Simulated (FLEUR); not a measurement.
System: HoSi2, space group P6/mmm.

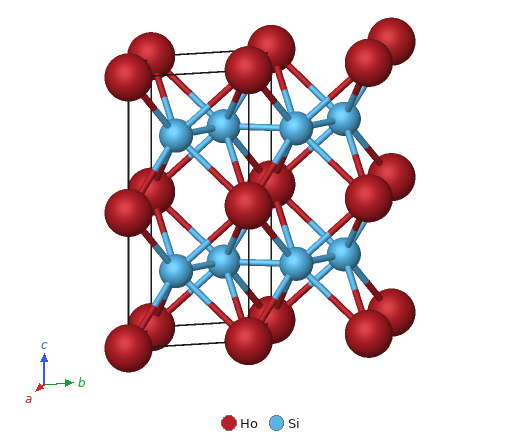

The structure (holmium red, silicon blue). 1×2×1 cells are drawn. Some periodic images of atoms are drawn too.

```
Ho Si
1.0
     3.81600    0.00000    0.00000
    -1.90800    3.30475    0.00000
     0.00000    0.00000    8.21400
Ho Si
2 4
Direct
  0.00000 0.00000 0.00000
  0.00000 0.00000 0.50000
  0.33333 0.66667 0.25000
  0.33333 0.66667 0.75000
  0.66667 0.33333 0.25000
  0.66667 0.33333 0.75000
```

Method: PBE with U = 6.7 eV, J = 0.7 eV on Ho f; all-electron FLAPW, Dirac cores, scalar-relativistic bands with spin-orbit coupling (FLEUR MaX-R8.1). Settings: kmax 3.69 1/bohr, gmax 11.1 1/bohr, muffin tin radii Ho: 2.8, Si: 2.03 bohr, lmax Ho: [10, 8], Si: [8, 6], hist occupations, smearing width 0.03 eV, mixer Anderson, mixing 0.05, max iterations 130, stop 0.0001 me/bohr³, collinear spin, spin orbit on, 8×8×4 k-mesh, double counting FLL, axis [001], axis cartesian (0, 0, 1), seeded occupations f states of whole m, Hund's three rules, starting moments 4 -4 0 0 0 0 μB. Known weakness: open f shell state may not be lowest. The f shell was seeded by Hund's rules, so the run need not end in the lowest state; crystal-field states that mix several m can carry less. Only 2 starts were tried; other patterns of signs, canted and longer-period orders were not. Open f shells have many stationary orbital fillings, so the state need not be the lowest, and spin-only moments miss the orbital part.

Give the orbital moment in the sphere, along the spin axis at this level of theory.

Opposed moments of equal size cancel, so the cell has no net moment. Symmetry leaves 2 kinds of site among the 6 atoms, and equivalent atoms carry values of equal size. Of the orbital moment in the sphere, along the spin axis by atom, the largest in size is 5.89 μB, on Ho1.

Orbital moment in the sphere, along the spin axis by atom:

```tsv
atom	orbital moment in the sphere, along the spin axis (μB)
Ho1	5.89
Ho2	-5.89
Si3	0.00
Si4	0.00
Si5	0.00
Si6	0.00
```

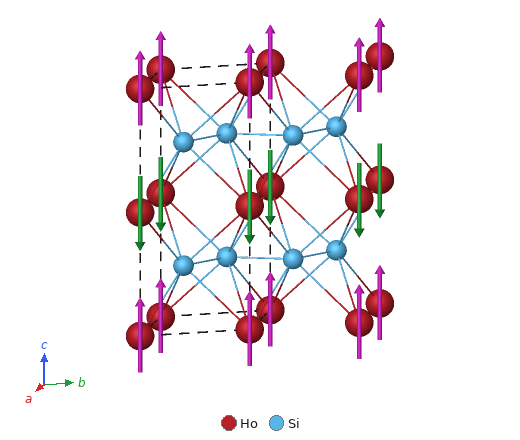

Orbital moment in the sphere, along the spin axis as arrows, the longest 5.89 μB. Up and down stand for the sign. Arrows give size and sign along the axis of quantisation, drawn up and down the page. The two directions have two colours. 1×2×1 cells are drawn.

Wall times in the study that this comes from, which may hold more runs than are used here (FLEUR, SCF, HoSi2), all on 4 MPI ranks of Intel Xeon 6975P-C (Granite Rapids), shared host:

| level | atoms | k-mesh | wall time |
| --- | --- | --- | --- |
| PBE+U, LAPW, spin-polarised | 3 | 8×8×8 | 29 s |
| PBE+U, LAPW, spin-polarised | 6 | 8×8×4 | 65 s |
| PBE+U, LAPW, spin-orbit | 6 | 8×8×4 | 8.1 min |

[Logs and program files are shortened in this print: banners, set-up blocks, solver, clock and traceback lines can be left out without a mark of their own.]

[Logs are printed without paths, hosts, clocks, repeated set-up lines and the standing remarks that a program may print on its own settings, such as how far it seeks lower states.]

[Hosts, paths, dates, database ids (printed as entryN), source tags and the programs' standing remarks are cut or masked in the printed files.]

[Where a cell is said to come from a database of computed structures, the database is the Materials Project.]
